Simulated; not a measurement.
# Single-point calculation, with input and output: InP

- system: InP (Fm-3m, 2 atoms in the cell)
- method: DFT, PBE, plane waves, PAW, no spin polarisation

The structure derives from an entry of the Crystallography Open Database.

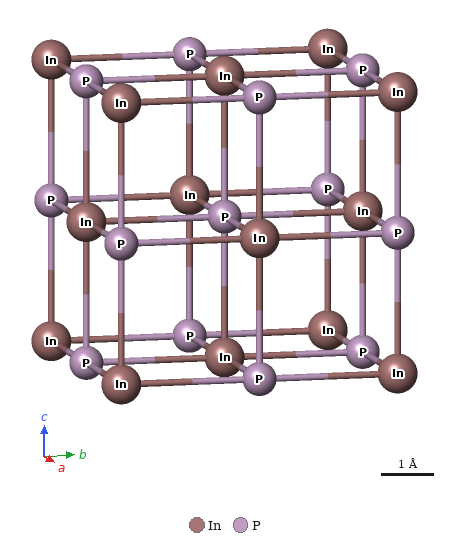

Fig. 1: The structure as given in the input (ball-and-stick view of the cell 4 times as large as that of the calculation, set on its symmetry axes, seen slightly off an axis). An atom can appear more than once, as a periodic image.

## Input
```yaml
crystal:
  lattice:
    - [0.0, 2.769948146, 2.769948146]
    - [2.769948146, 0.0, 2.769948146]
    - [2.769948146, 2.769948146, 0.0]
  atoms:
    - { symbol: In, position: [0.0, 0.0, 0.0] }
    - { symbol: P, position: [0.5, 0.5, 0.5] }
basis:
  ecutwfc: 420
  ecutrho_ratio: 4
kpoints:
  mp_grid: { grid: [10, 10, 10], shift: [0.5, 0.5, 0.5] }
hamiltonian:
  xc: pbe
scf:
  occupations: { method: tetrahedron }
output:
  forces: true
  stress: true
  write_density: true
  write_potential: true
  elf: true
  volumetric_format: npy
```

Hardware: 2 threads of Arm Neoverse V1, 24 GiB of memory available, shared host.

Launch command:
```bash
dft run input.yaml --threads 2 --pin off --max-ram 2662MiB --backend cpu --events-out ev --progress --plain --runs-dir out
```

## What the program printed
```
Warning: output.forces, output.stress, relax.cell or npt_langevin: where a Kohn–Sham band that disperses or a degenerate level is filled in part under the method tetrahedron, the forces or the stress that this run publishes need not agree with its energy (scf.occupations.method in the input reference, under Limitations); prefer a smearing scheme for the forces or the stress
Warning: crystal.symmetry: narrowed to the stabiliser of the k-point mesh — unitary ops 48 → 12; excluded 36 operations that carry a point of the 10×10×10 mesh (shift [0.5, 0.5, 0.5]) off the mesh (the run samples exactly the mesh kpoints.mp_grid names, as under crystal.symmetry.detect: false, and its converged state has the mesh's symmetry, not the crystal's; ε∞, the Born charges and the force constants of a linear response (`dielectric:` by the response, `phonons.method: dfpt`) are averaged over those of the crystal's operations that the state keeps within a tolerance, where `mesh_tensors`, `unaveraged_element` or `gamma_mean_max_change_ev_ang2` stands beside them; a row that `dielectric.field_direction` solves alone is averaged likewise, with nothing beside; a Γ-centred mesh of equal divisions is mapped onto itself by every operation and keeps the whole group, as does a half-shifted one under kpoints.further_shifts: images)
Engine: dft, aarch64-unknown-linux-gnu
Pseudopotentials: kind: paw
Pseudopotential: In, paw, valence charge 13, recommended cutoff 420 eV (normal), In.paw
Pseudopotential: P, paw, valence charge 5, recommended cutoff 420 eV (normal), P.paw
Functional definition: PBE
  parameter kappa = 0.804
  parameter beta = 0.06672455060314922
  exchange = pbe_x(kappa = kappa, mu = beta*pi^2/3)
  correlation = pbe_c(beta = beta)
Crystal: 2 atoms, lattice volume = 42.505 Å³
Basis set: ecut = 420 eV, 869 PW (Γ), exchange–correlation on 54×54×54 points (8 copies of the dense FFT grid, shifted against one another)
Bands: 13, of which v1, the nominal top of the filled ones, is band 9 counted from 1 (8 counted from 0)
Symmetry: 12 space group operations
k-points: 110 of 1000
Non-local potential: In, projectors of the file, l = 0: 2, l = 1: 2, l = 2: 2, l = 3: 2
Non-local potential: P, projectors of the file, l = 0: 2, l = 1: 2, l = 2: 2
PAW form: soft (Blöchl's): semilocal exchange-correlation on the pseudo side does not see the compensation charge
PAW one-centre angular grid: In, 590 points (default); XC on 64 Gauss nodes
PAW one-centre angular grid: P, 110 points (default); XC on 64 Gauss nodes
Initial density: superposition of atomic densities (neutral atoms: chi_scale 0, normalization atom), corrected by the library's trained network
Initial wavefunctions: pseudopotential atomic-orbital guess
Functional: x = pbe(κ = 0.804, μ = 0.2195149727645171), c = pbe(β = 0.06672455060314922)
SCF iter   1: F=—  HF=-6353.521224 eV  |F-HF|=—  |Δ(HF+E_count)|=         —  Δρ=1.98e-3  dr2=3.07e-3  ethr=1.77e-3  ⟨swp⟩=6.5  Hψ=9592  notcnv=0
preconditioner: auto → Kerker (q_TF=auto, 2.364 Å⁻¹)  [metal: no gap  n_scr=14 (ndim 8)  ℏωp=24.2 eV  f_vac=0.000]
SCF iter   2: F=—  HF=-6353.519229 eV  |F-HF|=—  |Δ(HF+E_count)|=   1.99e-3  Δρ=1.14e-3  dr2=8.93e-4  ethr=1.70e-5  ⟨swp⟩=3.0  Hψ=3779  notcnv=0
SCF iter   3: F=—  HF=-6353.518824 eV  |F-HF|=—  |Δ(HF+E_count)|=   4.06e-4  Δρ=4.36e-4  dr2=1.03e-4  ethr=4.96e-6  ⟨swp⟩=3.1  Hψ=2808  notcnv=0
SCF iter   4: F=—  HF=-6353.518730 eV  |F-HF|=—  |Δ(HF+E_count)|=   9.35e-5  Δρ=2.30e-4  dr2=1.66e-5  ethr=5.73e-7  ⟨swp⟩=3.0  Hψ=2499  notcnv=0
SCF iter   5: F=—  HF=-6353.518742 eV  |F-HF|=—  |Δ(HF+E_count)|=   1.21e-5  Δρ=7.41e-5  dr2=1.91e-6  ethr=9.23e-8  ⟨swp⟩=2.5  Hψ=2941  notcnv=0
SCF iter   6: F=—  HF=-6353.518745 eV  |F-HF|=—  |Δ(HF+E_count)|=   2.80e-6  Δρ=2.46e-5  dr2=2.16e-7  ethr=1.06e-8  ⟨swp⟩=2.5  Hψ=2775  notcnv=0
SCF iter   7: F=-6353.518747 eV  HF=-6353.518747 eV  |F-HF|=6.66e-9  |Δ(HF+E_count)|=   2.27e-6  Δρ=4.81e-6  dr2=8.23e-9  ethr=5.56e-10  ⟨swp⟩=8.4  Hψ=8942  notcnv=0
SCF 1 converged in 7 iterations: F = -6353.518747 eV  dr2 = 8.23e-9
  greatest PAW one-centre occupation: 0.982 electrons in one spin orbital (limit 2), on the In atom at site 0 (counted from 0), in its partial waves of l = 2
```

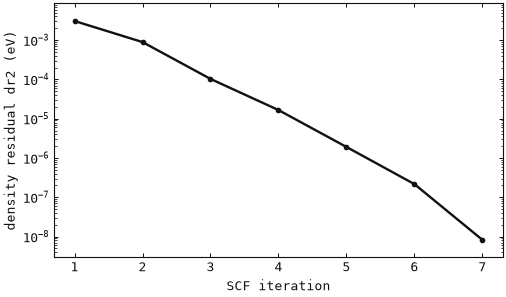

Fig. 2: Convergence of the self-consistent field: density residual dr2 against the SCF iteration. The residual falls at every step.

```
SCF converged after 7 iterations
Stability not checked: this state was not tested for a lower state beside it, because cold or Methfessel-Paxton smearing, or corrected tetrahedra, fill the levels in a way that the test cannot read (fill_not_monotonic; see scf.lower_state_search)
Free energy (F): -6353.518747 eV
Harris-Foulkes:  -6353.518747 eV  (|F-HF|=6.66e-9)
Internal energy: -6353.518685 eV  (E = F + TS)
E sigma→0 (E₀):  -6353.518747 eV
Entropy (-TS):   -0.000063 eV (-0.031 meV/atom)
Fermi energy:    9.138594 eV
--- Per-component energies (eV) ---
  E_band       = -13.991875
  E_kinetic    = 311.841255
  E_local      = -1195.411801  (includes V_loc(G=0)·N_el)
  E_nonlocal   = 401.639585
  E_hartree    = 469.576041
  E_xc         = -276.065238
  E_vxc        = -159.228147  (∫ρ·V_xc dr)
  E_paw        = -4725.011638  (= ΣΔE_a)
  E_vpaw       = -311.988455  (= ΣTr[D̂ρ^β])
  E_aug_tail   = 0.000029  (compensation charges beyond the density's cutoff)
  E_ewald      = -1340.086918
  E_smearing   = -0.000063  (= −TS)
  E_closure    = -0.000000  (closes the sum)
  Σ components = -6353.518747   (vs F -6353.518747, Δ=0.00e0)
--- Forces (eV/Å), atoms counted from 1 ---
  atom   1  In    -0.00000000     0.00000000    -0.00000000
  atom   2  P      0.00000000    -0.00000000     0.00000000
  max |Σ_I F_I| component: 6.57e-31 eV/Å
--- Stress (GPa, compression-positive) ---
       -0.169403      -0.025757      -0.025757
       -0.025757      -0.169403      -0.025757
       -0.025757      -0.025757      -0.169403
  P = ⅓ Tr σ = -0.1694 GPa (-1.694 kbar)
--- Band table (eV; the first three rows and the last of 110) ---
  k-point 0: bands = ["-5.0637", "-5.0637", "-5.0437", "-5.0424", "-5.0424", "-2.7892", "8.3992", "8.9100", "8.9100", "10.1541", "16.0074", "16.2501", "16.2501"]
  k-point 1: bands = ["-5.0730", "-5.0676", "-5.0449", "-5.0361", "-5.0306", "-2.6232", "7.2610", "8.6808", "9.0672", "11.1627", "15.3442", "15.6369", "15.6817"]
  k-point 2: bands = ["-5.0896", "-5.0838", "-5.0461", "-5.0169", "-5.0083", "-2.2185", "5.6883", "8.6204", "9.2264", "11.9901", "14.2920", "14.3074", "15.0609"]
  k-point 109: bands = ["-5.1426", "-5.1166", "-5.0477", "-4.9715", "-4.9626", "-0.6389", "2.6832", "8.3448", "9.0677", "11.6805", "12.6469", "13.0013", "15.4863"]
```

## File v_z.tsv
```
# z_ang	v_es[eV]	v_tot[eV]
# format = dft-planar-average/11
# xc	pbe
# density_cutoff_ev	1680
# datasets	In=:simpson_from_first_knot:soft	P=:simpson_from_first_knot:soft
# lattice	0.000000000	2.769948146	2.769948146
# lattice	2.769948146	0.000000000	2.769948146
# lattice	2.769948146	2.769948146	0.000000000
# sites	2
# site	49	0.000000000	0.000000000	0.000000000
# site	15	2.769948146	2.769948146	2.769948146
0.000000	1.902495e0	-9.499506e0
0.145085	2.029591e0	-9.328087e0
0.290170	2.415379e0	-8.809529e0
0.435255	3.053710e0	-7.953533e0
0.580340	3.899119e0	-6.824999e0
0.725426	4.849575e0	-5.563762e0
0.870511	5.734486e0	-4.393976e0
1.015596	6.260803e0	-3.670883e0
1.160681	6.163038e0	-3.681600e0
1.305766	5.426163e0	-4.413717e0
1.450851	4.362027e0	-5.540290e0
1.595936	3.340942e0	-6.679646e0
1.741021	2.579958e0	-7.562536e0
1.886107	2.183226e0	-8.029528e0
2.031192	2.183226e0	-8.029528e0
2.176277	2.579958e0	-7.562536e0
2.321362	3.340942e0	-6.679646e0
2.466447	4.362027e0	-5.540290e0
2.611532	5.426163e0	-4.413717e0
2.756617	6.163038e0	-3.681600e0
2.901702	6.260803e0	-3.670883e0
3.046788	5.734486e0	-4.393976e0
3.191873	4.849575e0	-5.563762e0
3.336958	3.899119e0	-6.824999e0
3.482043	3.053710e0	-7.953533e0
3.627128	2.415379e0	-8.809529e0
3.772213	2.029591e0	-9.328087e0
```

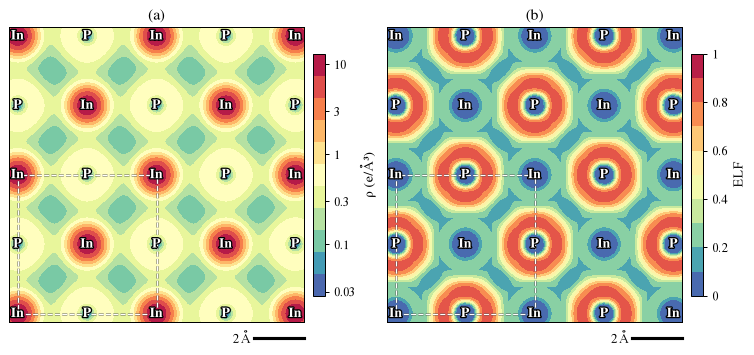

Fig. 3: (a) valence charge density (pseudo); (b) ELF on the (010) plane of the conventional cell. The section cuts through In and P sites. In–P (2.77 Å): the density is about 0.29 e/Å³ at the midpoint; the ELF peaks at about 0.85 in the valence shell of P, 0.9 Å from its nucleus, and drops to about 0.20 between the two atoms. Away from the nuclei the density in this plane falls to 0.09 e/Å³ at its lowest. The fields are those of the smooth PAW valence density.

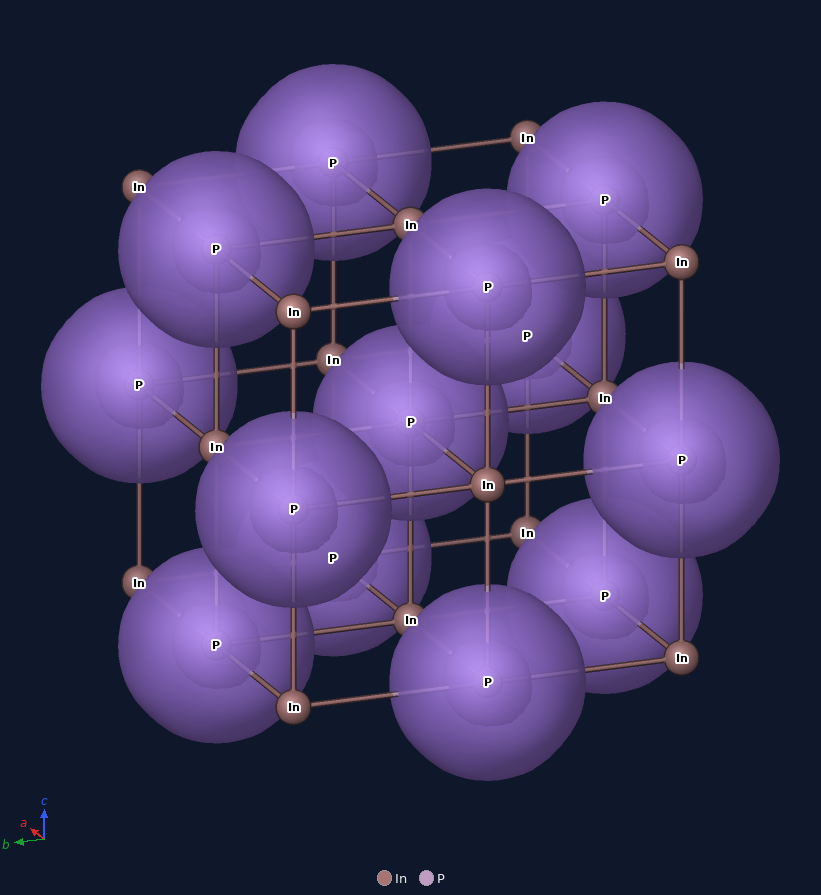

Fig. 4: Isosurface of the ELF at 0.6 (purple), seen at an oblique angle. Only the valence region is drawn (cores and ρ < 0.01 e/Å³ removed). Sticks mark near contacts. The outline is the cell set on symmetry axes. Along the contacts the grid gives the following. In–P (2.77 Å): the ELF peaks at about 0.85 in the valence shell of P, 0.9 Å from its nucleus, and drops to about 0.20 between the two atoms.

## Key numbers

| quantity | value |
| --- | --- |
| outcome | converged |
| space group (tolerance 0.01 Å) | Fm-3m (225) |
| electrons treated | 18 |
| free energy | −6353.5187 eV |
| Fermi energy | 9.139 eV |
| pressure | −0.17 GPa |
| largest force (length of the vector) | under 0.001 eV/Å |
| wall time | 2.3 s (CPU time 4.4 s) |
| peak memory | 0.34 GiB |

## Notes

Settings chosen away from the usual ones: kpoints.mp_grid.shift = [0.5, 0.5, 0.5], scf.occupations.width = null, scf.occupations.method = "tetrahedron". Warnings of the run: the k-point mesh lowers the symmetry that the run can use; forces and stress from tetrahedron occupations may miss the slope of the energy.
